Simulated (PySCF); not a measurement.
# CH6F2Si2 (SMILES C[SiH](F)[SiH2]F): wB97M-V/def2-SVP

What is the energy change on altering one bond length of CH6F2Si2 at wB97M-V/def2-SVP? Input form: a Python script.

The results are computed with PySCF 2.14.0.

2 further runs of the same task are left out: 2 set aside as unsound or not needed.

**1. The system as given**

CH6F2Si2 has 11 atoms, charge 0, and is taken as a singlet. As SMILES, `C[SiH](F)[SiH2]F`. The coordinates come from a PBE0-D4/def2-TZVP relaxation. This is one conformer, not always the lowest.

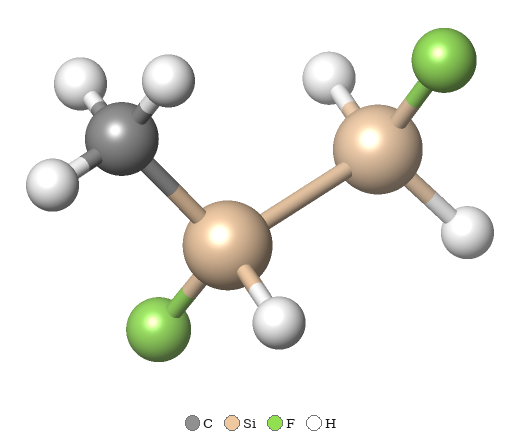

Viewed from a chosen angle; carbon grey, silicon light orange, fluorine green, hydrogen white.

**2. The energy at wB97M-V/def2-SVP**

run.py reads:

```python
from pyscf import gto, dft

system = gto.M(
    atom='''
C       -1.172300      -0.839300       0.962300
Si       0.466800       0.003600       0.729000
F        1.654500      -1.044300       1.022200
Si       0.760000       0.771600      -1.478500
F       -0.457100       1.771400      -1.814600
H       -1.281100      -1.689700       0.285600
H       -1.285000      -1.195600       1.988900
H       -1.982400      -0.134000       0.754700
H        0.620900       1.121300       1.699400
H        2.029400       1.521500      -1.666500
H        0.711500      -0.343500      -2.462100
''',
    basis='def2-svp',
    max_memory=1860,
    charge=0,
    verbose=3,
)

mf = dft.RKS(system)
mf.xc = 'wb97m-v'
mf.grids.level = 5
mf.nlcgrids.level = 1
mf.conv_tol = 1e-10
mf.kernel()
if not mf.converged:
    mf = mf.newton().run(mf.mo_coeff, mf.mo_occ)

energy = mf.e_tot
print('E(%s) = %.9f' % ('WB97M-V', energy))
```

On the command line:

```bash
$ OMP_NUM_THREADS=1 python run.py
```

Log:

```text
converged SCF energy = -819.999335952192
E(WB97M-V) = -819.999335952
```

Run time: 3.6 min. Hardware: 1 thread of Intel Xeon Platinum 8259CL at 2.50GHz (Skylake/Cascade Lake), shared host; peak memory 0.6 GiB.

**3. The distorted shape at the same level**

input.py reads:

```python
from pyscf import gto, dft

mol = gto.M(
    atom='''
C     -4.134333    -2.719703     2.102691
Si    -1.036883    -1.126853     1.661818
F      1.207544    -3.107097     2.215885
Si    -0.482816     0.324457    -2.509753
F     -2.782801     2.213805    -3.144890
H     -4.339936    -4.326726     0.823913
H     -4.347306    -3.393013     4.042684
H     -5.665201    -1.386879     1.710384
H     -0.745676     0.985294     3.495608
H      3.835010     2.875218    -3.149229
H     -0.574467    -1.782777    -4.368487
''',
    unit='bohr',
    max_memory=1860,
    basis='def2-svp',
    charge=0,
    verbose=4,
)

ks = dft.RKS(mol)
ks.xc = 'wb97m-v'
ks.nlcgrids.level = 1
ks.conv_tol = 1e-10
ks.grids.level = 5
ks.kernel()
if not ks.converged:
    ks = ks.newton().run(ks.mo_coeff, ks.mo_occ)

energy = ks.e_tot
print('Final energy', energy)
```

On the command line:

```bash
$ OMP_NUM_THREADS=1 python input.py
```

Log:

```text
PySCF version 2.14.0

[INPUT] num. atoms = 11
[INPUT] num. electrons = 58
[INPUT] charge = 0
[INPUT] spin (= nelec alpha-beta = 2S) = 0
[INPUT] symmetry False subgroup None
[INPUT] Mole.unit = bohr
[INPUT] Symbol           X                Y                Z      unit          X                Y                Z       unit  Magmom
[INPUT]  1 C     -2.187794805955  -1.439204848071   1.112696158807 AA   -4.134333000000  -2.719703000000   2.102691000000 Bohr   0.0
[INPUT]  2 Si    -0.548694853990  -0.596304927657   0.879396214297 AA   -1.036883000000  -1.126853000000   1.661818000000 Bohr   0.0
[INPUT]  3 F      0.639004765983  -1.644204924518   1.172595844019 AA    1.207544000000  -3.107097000000   2.215885000000 Bohr   0.0
[INPUT]  4 Si    -0.255495224268   0.171695250323  -1.328104092638 AA   -0.482816000000   0.324457000000  -2.509753000000 Bohr   0.0
[INPUT]  5 F     -1.472594871725   1.171495155421  -1.664204118850 AA   -2.782801000000   2.213805000000  -3.144890000000 Bohr   0.0
[INPUT]  6 H     -2.296595228051  -2.289604797095   0.435995983381 AA   -4.339936000000  -4.326726000000   0.823913000000 Bohr   0.0
[INPUT]  7 H     -2.300495264096  -1.795505155955   2.139296243751 AA   -4.347306000000  -3.393013000000   4.042684000000 Bohr   0.0
[INPUT]  8 H     -2.997895264481  -0.733904761104   0.905096234722 AA   -5.665201000000  -1.386879000000   1.710384000000 Bohr   0.0
[INPUT]  9 H     -0.394594745930   0.521395130856   1.849796091910 AA   -0.745676000000   0.985294000000   3.495608000000 Bohr   0.0
[INPUT] 10 H      2.029399895650   1.521499842027  -1.666500218768 AA    3.835010000000   2.875218000000  -3.149229000000 Bohr   0.0
[INPUT] 11 H     -0.303994844826  -0.943404960552  -2.311703766600 AA   -0.574467000000  -1.782777000000  -4.368487000000 Bohr   0.0

nuclear repulsion = 295.795070694161
number of shells = 52
number of NR pGTOs = 186
number of NR cGTOs = 108
basis = def2-svp
ecp = {}

******** <class 'pyscf.dft.rks.RKS'> ********
method = RKS
initial guess = minao
damping factor = 0
level_shift factor = 0
DIIS = <class 'pyscf.scf.diis.CDIIS'>
diis_start_cycle = 1
diis_space = 8
diis_damp = 0
SCF conv_tol = 1e-10
SCF conv_tol_grad = None
SCF max_cycles = 50
direct_scf = True
direct_scf_tol = 1e-13
XC library pyscf.dft.libxc version 7.0.0
    S. Lehtola, C. Steigemann, M. J.T. Oliveira, and M. A.L. Marques.,  SoftwareX 7, 1–5 (2018)
XC functionals = wb97m-v
radial grids:
    Treutler-Ahlrichs [JCP 102, 346 (1995); DOI:10.1063/1.469408] (M4) radial grids

becke partition: Becke, JCP 88, 2547 (1988); DOI:10.1063/1.454033
pruning grids: <function nwchem_prune>
grids dens level: 5
symmetrized grids: False
atomic radii adjust function: <function treutler_atomic_radii_adjust>
** Following is NLC and NLC Grids **
NLC functional = wb97m-v
radial grids:
    Treutler-Ahlrichs [JCP 102, 346 (1995); DOI:10.1063/1.469408] (M4) radial grids

becke partition: Becke, JCP 88, 2547 (1988); DOI:10.1063/1.454033
pruning grids: <function nwchem_prune>
grids dens level: 1
symmetrized grids: False
atomic radii adjust function: <function treutler_atomic_radii_adjust>
small_rho_cutoff = 0
Set gradient conv threshold to 1e-05
Initial guess from minao.
tot grids = 359080
tot grids = 43440
init E= -819.869917710797
  HOMO = -0.24246412343096  LUMO = -0.089578466602025  gap/eV = 4.16023
cycle= 1 E= -819.74948734296  delta_E= 0.12  |g|= 0.761  |ddm|= 2.99
  HOMO = -0.315124556726488  LUMO = -0.0553282673467894  gap/eV = 7.06942
cycle= 2 E= -819.744819766217  delta_E= 0.00467  |g|= 0.873  |ddm|= 1.38
  HOMO = -0.319113710921148  LUMO = -0.0366863107020423  gap/eV = 7.68524
cycle= 3 E= -819.874452868223  delta_E= -0.13  |g|= 0.0442  |ddm|= 0.668
  HOMO = -0.323574198653473  LUMO = -0.032582402517594  gap/eV = 7.91829
cycle= 4 E= -819.87509557892  delta_E= -0.000643  |g|= 0.0194  |ddm|= 0.0836
  HOMO = -0.323179061488894  LUMO = -0.0322329928527547  gap/eV = 7.91705
cycle= 5 E= -819.875247493467  delta_E= -0.000152  |g|= 0.00374  |ddm|= 0.0317
  HOMO = -0.323239174442249  LUMO = -0.0321088711869737  gap/eV = 7.92206
cycle= 6 E= -819.875254067502  delta_E= -6.57e-06  |g|= 0.00157  |ddm|= 0.00726
  HOMO = -0.323322777339465  LUMO = -0.0321495046350515  gap/eV = 7.92323
cycle= 7 E= -819.875254963662  delta_E= -8.96e-07  |g|= 0.000628  |ddm|= 0.00245
  HOMO = -0.323374882174042  LUMO = -0.0321913307865369  gap/eV = 7.92351
cycle= 8 E= -819.875255185026  delta_E= -2.21e-07  |g|= 0.000176  |ddm|= 0.00132
  HOMO = -0.32338697340117  LUMO = -0.0321912331175942  gap/eV = 7.92384
cycle= 9 E= -819.875255210173  delta_E= -2.51e-08  |g|= 6.92e-05  |ddm|= 0.000454
  HOMO = -0.323392007663964  LUMO = -0.0321872798619394  gap/eV = 7.92408
cycle= 10 E= -819.87525521407  delta_E= -3.9e-09  |g|= 1.96e-05  |ddm|= 0.000179
  HOMO = -0.323391701770194  LUMO = -0.0321875729629988  gap/eV = 7.92407
cycle= 11 E= -819.875255214517  delta_E= -4.47e-10  |g|= 8.12e-06  |ddm|= 7.01e-05
  HOMO = -0.323392287697075  LUMO = -0.0321880007159052  gap/eV = 7.92407
cycle= 12 E= -819.875255214547  delta_E= -3.09e-11  |g|= 3.64e-06  |ddm|= 1.45e-05
  HOMO = -0.32339231564264  LUMO = -0.0321880241242827  gap/eV = 7.92407
Extra cycle  E= -819.875255214545  delta_E= 2.73e-12  |g|= 3.53e-06  |ddm|= 7.53e-06
converged SCF energy = -819.875255214545
Final energy -819.8752552145447
```

Run time: 3.9 min. Hardware: 1 thread of Intel Xeon Platinum 8259CL at 2.50GHz (Skylake/Cascade Lake), shared host; peak memory 0.6 GiB.

**4. Summary of results**

At wB97M-V/def2-SVP:

| quantity | value |
| --- | --- |
| first shape: total energy | -819.99934 Eh |
| first shape: dipole moment | 0.94 D |
| first shape: HOMO energy | -10.09 eV |
| first shape: LUMO energy | 1.26 eV |
| first shape: HOMO–LUMO gap | 11.35 eV |
| distorted shape: total energy | -819.87526 Eh |
| distorted shape: dipole moment | 3.22 D |
| distorted shape: HOMO energy | -8.80 eV |
| distorted shape: LUMO energy | -0.88 eV |
| distorted shape: HOMO–LUMO gap | 7.92 eV |
| energy change with the Si4–H10 bond stretched from 1.486 to 2.675 Å | 3.376 eV |

In words: With the Si4–H10 bond stretched from 1.486 to 2.675 Å the energy rises by 3.38 eV (326 kJ/mol). The first shape isn't relaxed at this level, so the change isn't measured from a minimum. A restricted reference can't describe the breaking bond well at this length. Mulliken charges (distorted shape) run from -0.33 on F3 to +0.58 on Si2.
